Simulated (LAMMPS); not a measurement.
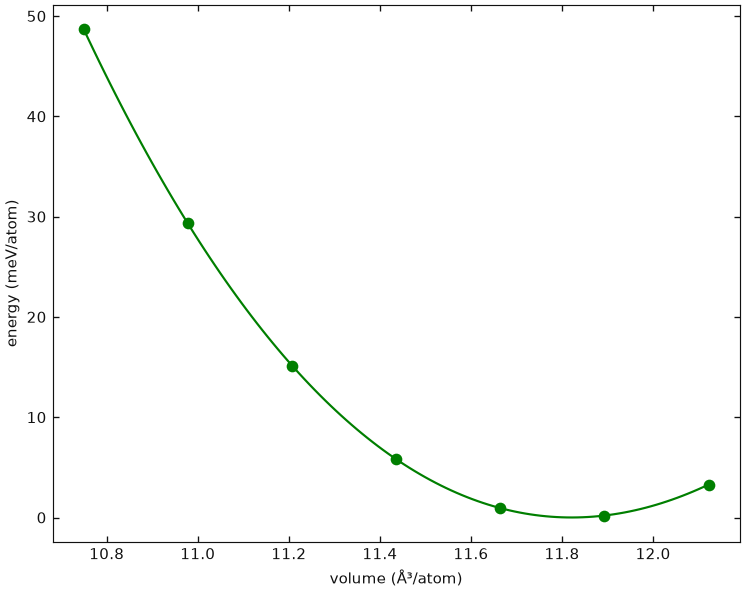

The picture above shows the energy against volume for Cu, space group P6_3/mmc (No. 194).

Structure:
```xyz
2
Lattice="2.5341 0.0000 0.0000 -1.2670 2.1946 0.0000 0.0000 0.0000 4.1126" Properties=species:S:1:pos:R:3 pbc="T T T"
Cu    1.2670    0.7315    3.0844
Cu    0.0000    1.4631    1.0281
```

Calculation (LAMMPS 22 Jul 2025 update 4): interatomic potential or force field; energies at scaled volumes of the given cell, shape and fractions fixed unless a setting frees them, counted from the fit's minimum, third-order Birch-Murnaghan fit.

- method: analytic-bond-order
- potentials: AlCu.bop.table

### Give the fitted equation-of-state parameters.

A third-order Birch–Murnaghan fit gives V0 = 11.82 Å³/atom, B0 = 142 GPa.

Caveats: shape and atomic fractions are frozen while scaling, which makes layered, chain and framework solids too stiff.

The computed values:

```
volume (Å³/atom)  energy (meV/atom)
           10.75              48.71
           10.98              29.33
           11.21              15.16
           11.44               5.82
           11.66               0.94
           11.89               0.19
           12.12               3.27
```

Timing: the LAMMPS run behind this took 0.38 s of wall time on one thread of Arm Neoverse N1. Launch command: `lmp -in in.lammps -log none -nocite`. The host was shared with other jobs, which can slow a run.
